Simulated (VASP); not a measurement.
# Bands of ZrSe₂ along high-symmetry lines, by element

ZrSe₂ (space group P3̄m1, No. 164), a = 3.810 Å and c = 6.370 Å. Computed with r²SCAN and spin–orbit coupling in VASP (7 × 7 × 4 k-points). The size of the dots shows how much of each state lies on each element, as shares of the weight projected on atoms.

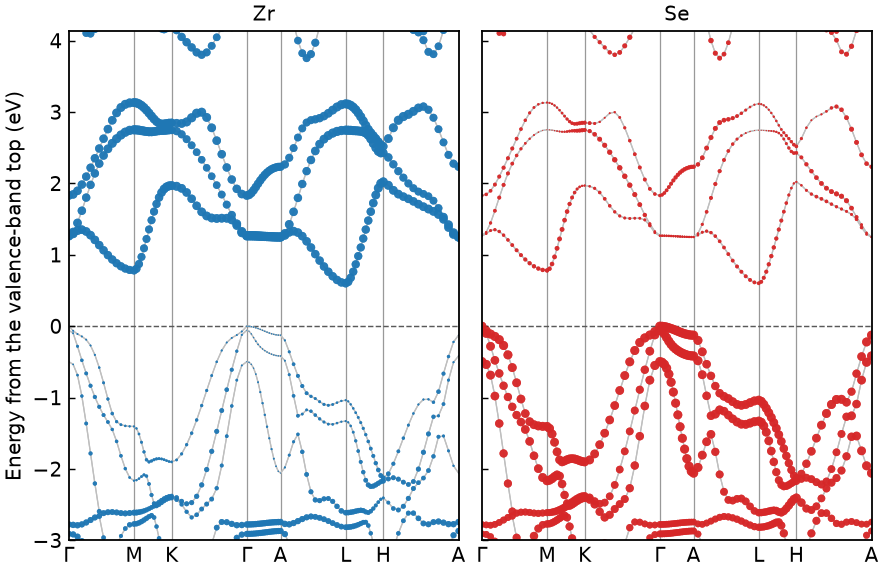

At the valence-band top, at Γ, 98 % of the weight lies on Se and 2 % on Zr. At the conduction-band bottom, at L, 84 % of the weight lies on Zr and 16 % on Se. On the lines shown, the highest filled state is at Γ, the lowest empty one at L. That makes an indirect gap of 0.60 eV. Vertical transitions start at 1.26 eV, at Γ.

Run time: 26 min on 2 MPI ranks of AMD EPYC 7R43 (Zen 3), shared host (VASP, SCF and bands, r2SCAN, spin-orbit, ZrSe2, 3 atoms, k-mesh 7×7×4, cutoff 400 eV).
